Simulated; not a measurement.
# Molecular dynamics, with input and output: C$_{4}$H$_{10}$F$_{3}$GeN (part 1 of 3)

System: C$_{4}$H$_{10}$F$_{3}$GeN.
Method: RKS r2SCAN-d3bjatm/6-31G*.

The geometry comes from this level: PBE0-D4/def2-TZVP. Figures and captions count atoms from 1; the log counts them from 0 in places.

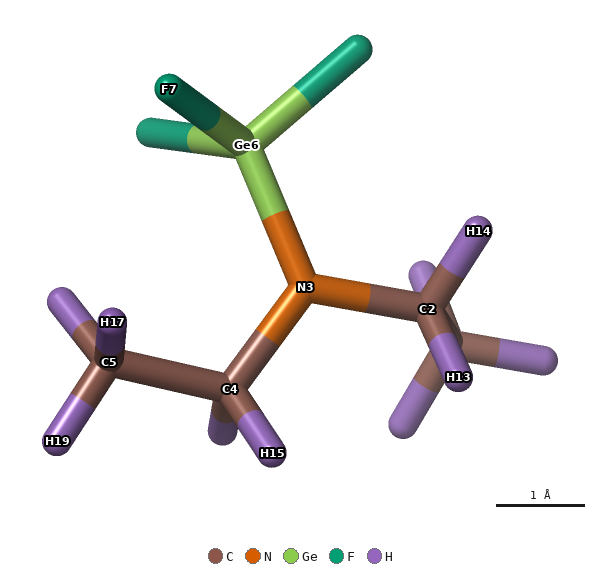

Figure 1. The structure as given in the input (stick view, seen at a tilt; atoms are numbered from 1 in the order of the input). Sticks mark near contacts. Bond lengths as drawn: C–C 1.51 to 1.52 Å, C–H 1.09 to 1.10 Å, C–N 1.45 to 1.46 Å, F–Ge 1.71 to 1.72 Å and Ge–N 1.78 Å.

**Input**
```yaml
crystal:
  periodic: [false, false, false]
  atoms:
    - {symbol: C, position_ang: [-0.682674, -2.190870, -0.573327]}
    - {symbol: C, position_ang: [-0.656593, -1.301365, 0.658123]}
    - {symbol: N, position_ang: [-0.039183, 0.004010, 0.459044]}
    - {symbol: C, position_ang: [-0.787242, 0.947792, -0.356701]}
    - {symbol: C, position_ang: [-0.172639, 2.330926, -0.364030]}
    - {symbol: Ge, position_ang: [1.726447, 0.159844, 0.645121]}
    - {symbol: F, position_ang: [2.223399, 1.468257, 1.628059]}
    - {symbol: F, position_ang: [2.340620, -1.251407, 1.392766]}
    - {symbol: F, position_ang: [2.631711, 0.379016, -0.797208]}
    - {symbol: H, position_ang: [0.331732, -2.414672, -0.913620]}
    - {symbol: H, position_ang: [-1.176581, -3.138300, -0.344951]}
    - {symbol: H, position_ang: [-1.224004, -1.725633, -1.399527]}
    - {symbol: H, position_ang: [-1.678501, -1.121931, 1.013515]}
    - {symbol: H, position_ang: [-0.133594, -1.813252, 1.468672]}
    - {symbol: H, position_ang: [-1.800817, 1.000373, 0.059888]}
    - {symbol: H, position_ang: [-0.888115, 0.589690, -1.389728]}
    - {symbol: H, position_ang: [-0.084149, 2.731969, 0.647301]}
    - {symbol: H, position_ang: [0.820361, 2.330835, -0.825827]}
    - {symbol: H, position_ang: [-0.792077, 3.010617, -0.951268]}
basis:
  gaussian: {orbitals: "6-31G*"}
hamiltonian: {xc: {name: r2SCAN}, dispersion: d3bjatm}
md: {timestep: 1 fs, n_steps: 30, ensemble: nvt_nose_hoover, temperature: 500, initial_velocities: maxwell_boltzmann, seed: 361}
```

Launched with:
```bash
dft run in.yaml --threads 4 --pin off --events-out ev --progress --plain --max-ram 46080MiB --backend cpu
```

**The program's output**
```
Functional definition: r2SCAN
  name "r2SCAN"
  cite "Furness, Kaplan, Ning, Perdew & Sun, J. Phys. Chem. Lett. 11, 8208 (2020) doi:10.1021/acs.jpclett.0c02405"
  cite "Furness, Kaplan, Ning, Perdew & Sun, J. Phys. Chem. Lett. 11, 9248 (2020) doi:10.1021/acs.jpclett.0c03077"
  parent r2scan
  parameter k0 = 0.174
  parameter k1 = 0.065
  parameter a1 = 4.9479
  exchange = r2scan_x(k0 = k0, k1 = k1, a1 = a1)
  correlation = r2scan_c
2031 factors; their error is unknown
mean field evaluation 1: about -70444.9593 eV, gradient 8.3e1 eV
mean field evaluation 2: about -70426.5586 eV, gradient 1.3e2 eV
mean field evaluation 4: about -70458.3950 eV, gradient 6.4e0 eV
mean field evaluation 8: about -70458.4853 eV, gradient 1.9e-1 eV
mean field evaluation 16: about -70458.3589 eV, gradient 4.6e-3 eV
mean field -70458.35892738 eV, -2589.2969321903 hartree, gradient 8.5e-5 eV, S^2 0.000000; 0 other end points of the search recorded, 0 dependent functions left out
the calculation of the forces begins
reference -70458.35894085 eV, -2589.2969326853 hartree; 50, 50 occupied and 125, 125 virtual orbitals, 2031 factors
md step     0: t =     0.00 fs  T =   500.0 K  F+E_penalty+E_count = -70458.50133087 eV  E_kin = 1.098710 eV  conserved = -70457.40262088 eV  (30 SCF iters)
these checks for a lower state are left out or cut short: starts, cluster_reference, orbital_swaps, neighbouring_geometries, increment
2031 factors; their error is unknown
mean field -70458.26446640 eV, -2589.2934608132 hartree, gradient 1.2e-5 eV, S^2 0.000000; 0 other end points of the search recorded, 0 dependent functions left out
the calculation of the forces begins
reference -70458.26447985 eV, -2589.2934613074 hartree; 50, 50 occupied and 125, 125 virtual orbitals, 2031 factors
md step     1: t =     1.00 fs  T =   459.5 K  F+E_penalty+E_count = -70458.40698069 eV  E_kin = 1.009799 eV  conserved = -70457.39718364 eV  (31 SCF iters, 3 dispersion substeps)
[... from here on the SCF iterations and repeated set-up lines of each step are left out, up to the last step ...]
md step     2: t =     2.00 fs  T =   385.8 K  F+E_penalty+E_count = -70458.23537936 eV  E_kin = 0.847658 eV  conserved = -70457.38774157 eV  (31 SCF iters, 3 dispersion substeps)
md step     3: t =     3.00 fs  T =   332.6 K  F+E_penalty+E_count = -70458.11909707 eV  E_kin = 0.730899 eV  conserved = -70457.38826850 eV  (31 SCF iters, 3 dispersion substeps)
md step     4: t =     4.00 fs  T =   302.8 K  F+E_penalty+E_count = -70458.05845072 eV  E_kin = 0.665345 eV  conserved = -70457.39326659 eV  (31 SCF iters, 3 dispersion substeps)
md step     5: t =     5.00 fs  T =   268.5 K  F+E_penalty+E_count = -70457.98303459 eV  E_kin = 0.590109 eV  conserved = -70457.39321697 eV  (31 SCF iters, 3 dispersion substeps)
md step     6: t =     6.00 fs  T =   225.9 K  F+E_penalty+E_count = -70457.88599714 eV  E_kin = 0.496445 eV  conserved = -70457.39000660 eV  (32 SCF iters, 3 dispersion substeps)
md step     7: t =     7.00 fs  T =   194.7 K  F+E_penalty+E_count = -70457.81383990 eV  E_kin = 0.427838 eV  conserved = -70457.38664563 eV  (32 SCF iters, 3 dispersion substeps)
md step     8: t =     8.00 fs  T =   198.1 K  F+E_penalty+E_count = -70457.81962418 eV  E_kin = 0.435375 eV  conserved = -70457.38512319 eV  (32 SCF iters, 3 dispersion substeps)
md step     9: t =     9.00 fs  T =   244.5 K  F+E_penalty+E_count = -70457.92464314 eV  E_kin = 0.537340 eV  conserved = -70457.38849521 eV  (31 SCF iters, 3 dispersion substeps)
md step    10: t =    10.00 fs  T =   310.0 K  F+E_penalty+E_count = -70458.07544497 eV  E_kin = 0.681204 eV  conserved = -70457.39589373 eV  (31 SCF iters, 3 dispersion substeps)
md step    11: t =    11.00 fs  T =   348.5 K  F+E_penalty+E_count = -70458.16330567 eV  E_kin = 0.765745 eV  conserved = -70457.39981592 eV  (31 SCF iters, 3 dispersion substeps)
md step    12: t =    12.00 fs  T =   338.1 K  F+E_penalty+E_count = -70458.13472079 eV  E_kin = 0.742986 eV  conserved = -70457.39466536 eV  (31 SCF iters, 3 dispersion substeps)
md step    13: t =    13.00 fs  T =   309.3 K  F+E_penalty+E_count = -70458.06415437 eV  E_kin = 0.679687 eV  conserved = -70457.38808245 eV  (31 SCF iters, 3 dispersion substeps)
md step    14: t =    14.00 fs  T =   298.9 K  F+E_penalty+E_count = -70458.04285347 eV  E_kin = 0.656769 eV  conserved = -70457.39039366 eV  (31 SCF iters, 3 dispersion substeps)
md step    15: t =    15.00 fs  T =   298.1 K  F+E_penalty+E_count = -70458.04439670 eV  E_kin = 0.655126 eV  conserved = -70457.39431474 eV  (31 SCF iters, 3 dispersion substeps)
md step    16: t =    16.00 fs  T =   283.5 K  F+E_penalty+E_count = -70458.01094788 eV  E_kin = 0.623075 eV  conserved = -70457.39368554 eV  (31 SCF iters, 3 dispersion substeps)
md step    17: t =    17.00 fs  T =   255.3 K  F+E_penalty+E_count = -70457.94550648 eV  E_kin = 0.560989 eV  conserved = -70457.39109478 eV  (31 SCF iters, 3 dispersion substeps)
md step    18: t =    18.00 fs  T =   230.4 K  F+E_penalty+E_count = -70457.88724402 eV  E_kin = 0.506252 eV  conserved = -70457.38831224 eV  (32 SCF iters, 3 dispersion substeps)
md step    19: t =    19.00 fs  T =   228.7 K  F+E_penalty+E_count = -70457.88100069 eV  E_kin = 0.502472 eV  conserved = -70457.38660589 eV  (50 SCF iters, 3 dispersion substeps)
md step    20: t =    20.00 fs  T =   259.3 K  F+E_penalty+E_count = -70457.95023297 eV  E_kin = 0.569708 eV  conserved = -70457.38946713 eV  (32 SCF iters, 3 dispersion substeps)
md step    21: t =    21.00 fs  T =   301.7 K  F+E_penalty+E_count = -70458.04937523 eV  E_kin = 0.663016 eV  conserved = -70457.39635637 eV  (31 SCF iters, 3 dispersion substeps)
md step    22: t =    22.00 fs  T =   315.1 K  F+E_penalty+E_count = -70458.08010262 eV  E_kin = 0.692484 eV  conserved = -70457.39883208 eV  (31 SCF iters, 3 dispersion substeps)
md step    23: t =    23.00 fs  T =   288.1 K  F+E_penalty+E_count = -70458.01259563 eV  E_kin = 0.633035 eV  conserved = -70457.39201537 eV  (31 SCF iters, 3 dispersion substeps)
md step    24: t =    24.00 fs  T =   259.2 K  F+E_penalty+E_count = -70457.94310382 eV  E_kin = 0.569519 eV  conserved = -70457.38721892 eV  (32 SCF iters, 3 dispersion substeps)
md step    25: t =    25.00 fs  T =   255.7 K  F+E_penalty+E_count = -70457.93873819 eV  E_kin = 0.561939 eV  conserved = -70457.39159902 eV  (31 SCF iters, 3 dispersion substeps)
md step    26: t =    26.00 fs  T =   256.8 K  F+E_penalty+E_count = -70457.94269949 eV  E_kin = 0.564218 eV  conserved = -70457.39449949 eV  (31 SCF iters, 3 dispersion substeps)
md step    27: t =    27.00 fs  T =   241.6 K  F+E_penalty+E_count = -70457.90647373 eV  E_kin = 0.530850 eV  conserved = -70457.39288292 eV  (31 SCF iters, 3 dispersion substeps)
md step    28: t =    28.00 fs  T =   216.2 K  F+E_penalty+E_count = -70457.84700900 eV  E_kin = 0.475002 eV  conserved = -70457.39045949 eV  (32 SCF iters, 3 dispersion substeps)
md step    29: t =    29.00 fs  T =   197.2 K  F+E_penalty+E_count = -70457.80205017 eV  E_kin = 0.433413 eV  conserved = -70457.38822241 eV  (33 SCF iters, 3 dispersion substeps)
these checks for a lower state are left out or cut short: starts, cluster_reference, orbital_swaps, neighbouring_geometries, increment
2031 factors; their error is unknown
mean field evaluation 256: about -70457.6668 eV, gradient 1.4e-5 eV
mean field -70457.66684296 eV, -2589.2714985568 hartree, gradient 1.5e-5 eV, S^2 0.000000; 0 other end points of the search recorded, 0 dependent functions left out
the calculation of the forces begins
reference -70457.66685653 eV, -2589.2714990556 hartree; 50, 50 occupied and 125, 125 virtual orbitals, 2031 factors
2031 factors; their error is unknown
mean field -70457.66684296 eV, -2589.2714985568 hartree, gradient 1.4e-5 eV, S^2 0.000000; 1 other end points of the search recorded, 0 dependent functions left out
the calculation of the forces begins
reference -70457.66685653 eV, -2589.2714990556 hartree; 50, 50 occupied and 125, 125 virtual orbitals, 2031 factors
md step    30: t =    30.00 fs  T =   200.9 K  F+E_penalty+E_count = -70457.80789491 eV  E_kin = 0.441449 eV  conserved = -70457.38717651 eV  (53 SCF iters, 3 dispersion substeps)
```

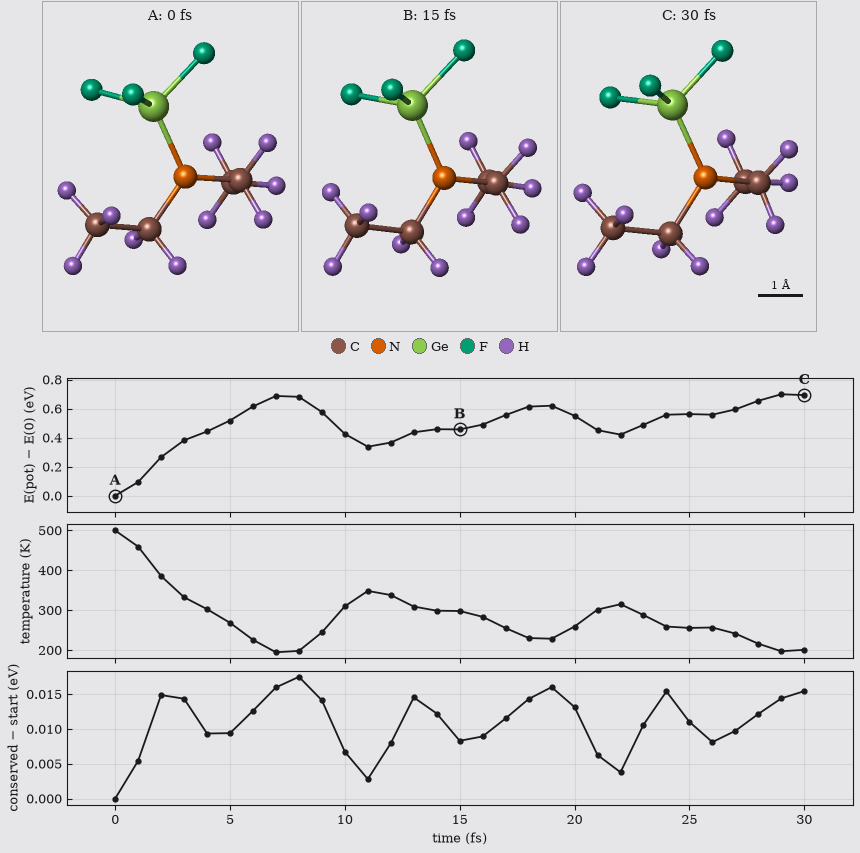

Figure 2. Frames of the molecular dynamics (ball-and-stick, seen at a tilt) above the curves, on which the letters mark them. The trajectory kept here has 31 frames over 30 fs. The temperature starts at 500 K, ranges from 195 to 500 K and averages 255 K over the second half. The potential energy ends 0.693 eV above its first value. The conserved quantity stays within 0.017 eV. After an unweighted best fit of the last frame on the first, the root-mean-square displacement is 0.19 Å, and H16 has moved furthest (0.32 Å).

```
Total energy: -70457.80790848 eV, -2589.2766826193 hartree
Atom 0 at    -0.611142    -2.173287    -0.745954 Å, force     0.256324    -0.824110     1.653104 eV/Å
Atom 1 at    -0.714227    -1.324167     0.590588 Å, force     1.589013     0.088784    -1.359841 eV/Å
Atom 2 at    -0.075161     0.035390     0.540024 Å, force    -0.573776    -0.172288    -0.755196 eV/Å
Atom 3 at    -0.907076     0.976186    -0.305667 Å, force     0.250217     0.016744     0.949549 eV/Å
Atom 4 at    -0.217636     2.294818    -0.533986 Å, force     1.081767     1.560718     1.707707 eV/Å
Atom 5 at     1.744067     0.150134     0.679785 Å, force    -0.341886     1.402531    -0.718743 eV/Å
Atom 6 at     2.401439     1.425045     1.689465 Å, force    -0.584344    -0.499245    -0.841843 eV/Å
Atom 7 at     2.385526    -1.173817     1.525524 Å, force     0.064544    -0.760385    -0.042947 eV/Å
Atom 8 at     2.468746     0.354625    -0.916678 Å, force    -0.124725    -0.135743     1.063963 eV/Å
Atom 9 at     0.453188    -2.370697    -0.951327 Å, force    -0.113939     0.221016    -0.224382 eV/Å
Atom 10 at    -1.065911    -3.238548    -0.609205 Å, force     0.271115     1.978152    -0.341453 eV/Å
Atom 11 at    -1.060398    -1.569307    -1.546072 Å, force     0.002194    -0.608091    -0.099812 eV/Å
Atom 12 at    -1.740032    -1.121293     0.732748 Å, force    -1.510716     0.174839     0.603305 eV/Å
Atom 13 at    -0.303273    -1.820581     1.459797 Å, force     0.079552    -0.479462     0.212235 eV/Å
Atom 14 at    -1.845003     1.114952     0.300660 Å, force     0.561310     0.036455    -0.650986 eV/Å
Atom 15 at    -1.165206     0.565316    -1.271234 Å, force    -0.170818    -0.679638    -0.391383 eV/Å
Atom 16 at    -0.026407     2.710260     0.480165 Å, force     0.207328    -0.131766    -0.165913 eV/Å
Atom 17 at     0.787281     2.267454    -1.003920 Å, force    -0.531444    -0.475071    -0.165730 eV/Å
Atom 18 at    -0.761701     3.141579    -0.979170 Å, force    -0.411716    -0.713442    -0.431632 eV/Å
Dipole moment:    -0.771135    -0.077570    -0.241315 e Å
```

**Trajectory as extended XYZ (Å, eV, eV/Å), 31 frames, from step=0 to step=30**
```
19
Properties=species:S:1:pos:R:3:forces:R:3 step=0 time_fs=0.0 energy=-70458.50133 temperature=500.0
C    -0.6827   -2.1909   -0.5733   -0.0114  -0.0616  -0.0900
C    -0.6566   -1.3014    0.6581   -0.0174  -0.1549   0.1227
N    -0.0392    0.0040    0.4590   -0.0219   0.0742   0.1990
C    -0.7872    0.9478   -0.3567   -0.0848   0.0222  -0.1349
C    -0.1726    2.3309   -0.3640    0.0851   0.1291   0.0185
Ge    1.7264    0.1598    0.6451    0.0011  -0.0066  -0.0563
F     2.2234    1.4683    1.6281    0.0369   0.1916   0.1403
F     2.3406   -1.2514    1.3928    0.0032  -0.2033   0.0917
F     2.6317    0.3790   -0.7972    0.1197   0.0593  -0.2207
H     0.3317   -2.4147   -0.9136    0.1533  -0.0136  -0.0323
H    -1.1766   -3.1383   -0.3450   -0.0717  -0.1351   0.0254
H    -1.2240   -1.7256   -1.3995   -0.0704   0.0647  -0.1164
H    -1.6785   -1.1219    1.0135   -0.1450   0.0345   0.0463
H    -0.1336   -1.8133    1.4687    0.1135  -0.0328   0.1052
H    -1.8008    1.0004    0.0599   -0.1420   0.0026   0.0615
H    -0.8881    0.5897   -1.3897   -0.0166  -0.0543  -0.1642
H    -0.0841    2.7320    0.6473    0.0288   0.0328   0.1486
H     0.8204    2.3308   -0.8258    0.1334  -0.0421  -0.0634
H    -0.7921    3.0106   -0.9513   -0.0937   0.0932  -0.0807
19
Properties=species:S:1:pos:R:3:forces:R:3 step=1 time_fs=1.0 energy=-70458.40698 temperature=459.5
C    -0.6814   -2.1877   -0.5827    0.6330   1.1189  -0.0637
C    -0.6585   -1.2931    0.6508   -0.5334  -0.3155   0.3357
N    -0.0449    0.0022    0.4587    0.2322   0.3886   0.2415
C    -0.7938    0.9496   -0.3462    0.3137  -0.2738  -0.9777
C    -0.1758    2.3171   -0.3717    0.0390   0.5349   0.4947
Ge    1.7286    0.1612    0.6459   -0.2474  -0.2433   0.0075
F     2.2286    1.4628    1.6282    0.0692   0.3047   0.2077
F     2.3446   -1.2512    1.4002   -0.0554  -0.0983   0.0136
F     2.6236    0.3779   -0.7986    0.1843   0.0696  -0.3069
H     0.3316   -2.4392   -0.9009    0.2403   0.1420  -0.1455
H    -1.1390   -3.0959   -0.3147   -0.9217  -1.4811   0.2292
H    -1.2242   -1.7273   -1.4106   -0.0337  -0.0301  -0.1159
H    -1.7111   -1.1181    1.0016    0.6249  -0.0974  -0.1150
H    -0.1205   -1.8028    1.4613   -0.1186  -0.0100  -0.0060
H    -1.7995    0.9929    0.0583   -0.4962   0.0483   0.1902
H    -0.8745    0.6131   -1.4036   -0.1161  -0.0998   0.2708
H    -0.0874    2.7416    0.6253    0.0783   0.0096   0.4030
H     0.8114    2.3329   -0.8209    0.4191  -0.1557  -0.2763
H    -0.7867    3.0099   -0.9352   -0.3115   0.1883  -0.3868
19
Properties=species:S:1:pos:R:3:forces:R:3 step=2 time_fs=2.0 energy=-70458.23538 temperature=385.8
C    -0.6796   -2.1837   -0.5920    1.0643   1.7783  -0.0446
C    -0.6608   -1.2850    0.6438   -0.8183  -0.5120   0.4564
N    -0.0505    0.0007    0.4585    0.4668   0.7121   0.2782
C    -0.8001    0.9512   -0.3364    0.5639  -0.5302  -1.6361
C    -0.1790    2.3037   -0.3789    0.0485   1.0643   0.8914
Ge    1.7307    0.1624    0.6466   -0.4756  -0.4710   0.0715
F     2.2339    1.4575    1.6285    0.1016   0.4134   0.2738
F     2.3486   -1.2510    1.4076   -0.1136   0.0051  -0.0643
F     2.6157    0.3768   -0.8001    0.2450   0.0782  -0.3890
H     0.3337   -2.4625   -0.8895    0.2372   0.2999  -0.2282
H    -1.1103   -3.0676   -0.2822   -1.4713  -2.3051   0.3740
H    -1.2248   -1.7292   -1.4227    0.0028  -0.1386  -0.0870
H    -1.7377   -1.1152    0.9885    1.1424  -0.1764  -0.1938
H    -0.1085   -1.7924    1.4538   -0.3280  -0.0038  -0.1023
H    -1.8028    0.9858    0.0585   -0.6893   0.0849   0.2501
H    -0.8620    0.6355   -1.4148   -0.2295  -0.1835   0.6120
H    -0.0898    2.7514    0.6071    0.1184  -0.0501   0.5379
H     0.8065    2.3334   -0.8185    0.5586  -0.2532  -0.4135
H    -0.7844    3.0110   -0.9229   -0.4240   0.1876  -0.5866
19
Properties=species:S:1:pos:R:3:forces:R:3 step=3 time_fs=3.0 energy=-70458.11910 temperature=332.6
C    -0.6770   -2.1782   -0.6015    0.9976   1.2880   0.2869
C    -0.6637   -1.2774    0.6372   -0.8690  -0.7254   0.4597
N    -0.0558   -0.0004    0.4585    0.6818   1.0237   0.3107
C    -0.8059    0.9524   -0.3280    0.5550  -0.7233  -1.9977
C    -0.1822    2.2911   -0.3854    0.1472   1.7408   1.1509
Ge    1.7328    0.1636    0.6474   -0.6814  -0.6844   0.1338
F     2.2392    1.4524    1.6290    0.1335   0.5155   0.3366
F     2.3526   -1.2508    1.4151   -0.1708   0.1046  -0.1409
F     2.6078    0.3757   -0.8018    0.3022   0.0849  -0.4654
H     0.3382   -2.4828   -0.8803    0.1519   0.4443  -0.2790
H    -1.0956   -3.0614   -0.2462   -1.4182  -1.9831   0.1530
H    -1.2253   -1.7325   -1.4357    0.0272  -0.2304  -0.0543
H    -1.7534   -1.1140    0.9736    1.3571  -0.1985  -0.1872
H    -0.0997   -1.7821    1.4454   -0.4794  -0.0318  -0.1493
H    -1.8128    0.9796    0.0611   -0.6211   0.1132   0.2117
H    -0.8516    0.6561   -1.4202   -0.3450  -0.3090   0.7855
H    -0.0912    2.7607    0.5941    0.1448  -0.1503   0.5297
H     0.8069    2.3315   -0.8202    0.4798  -0.3329  -0.4401
H    -0.7861    3.0138   -0.9161   -0.3932   0.0542  -0.6445
```

The run behind this (19 atoms in its input) took 2.5 min (wall time) on 4 threads of AMD EPYC 7R13. The host was shared with other jobs. The program was a development build.
